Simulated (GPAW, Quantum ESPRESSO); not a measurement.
# The Cu K absorption edge of ZnCu beside the emission into the same level

ZnCu, cubic, space group Pm3̄m (No. 221), a = 2.945 Å. The absorbing Cu atom has eight Zn at 2.55 Å and six Cu at 2.94 Å as nearest neighbours. The Cu K edge was computed with LDA in GPAW, from dipole transitions into the empty bands. The core level stays filled, so the final states are those of the ground state. Each line is drawn as a Gaussian of 1.55 eV full width that widens to 3.5 eV at 25 eV.

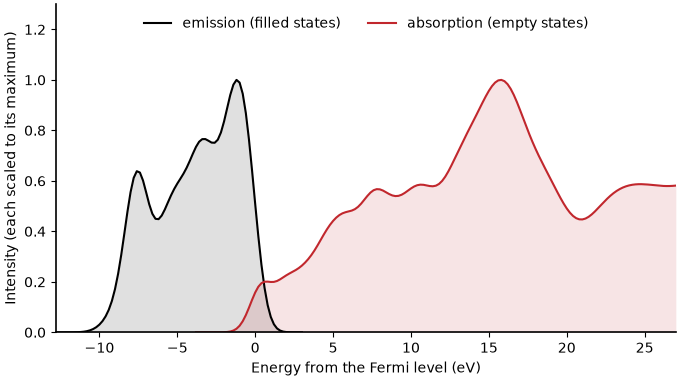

The emission is strongest 1.2 eV below the Fermi level, the absorption 15.8 eV above it. There is no gap on the mesh used, so the filled and empty parts meet. Both parts show the p character at the Cu atom: emission that of the filled bands, absorption that of the empty ones. Such bands belong to the neighbours as well. The missing core hole would change the absorption, in the first few eV most of all.

What the underlying runs cost (LDA, ZnCu, 2 atoms), on shared hosts:

| program | run | k-mesh | cutoff | spectrum's k-mesh | empty bands | hardware | wall time |
| --- | --- | --- | --- | --- | --- | --- | --- |
| Quantum ESPRESSO's pw.x | SCF | 9×9×9 | 61 Ry | – | – | 8 MPI ranks of Arm Neoverse V1 | 3.3 s |
| GPAW | core-level spectrum | 11×11×11 | 500 eV | 9×9×9 | 19 | – | – |

[This study's Quantum ESPRESSO runs used version 7.5.]
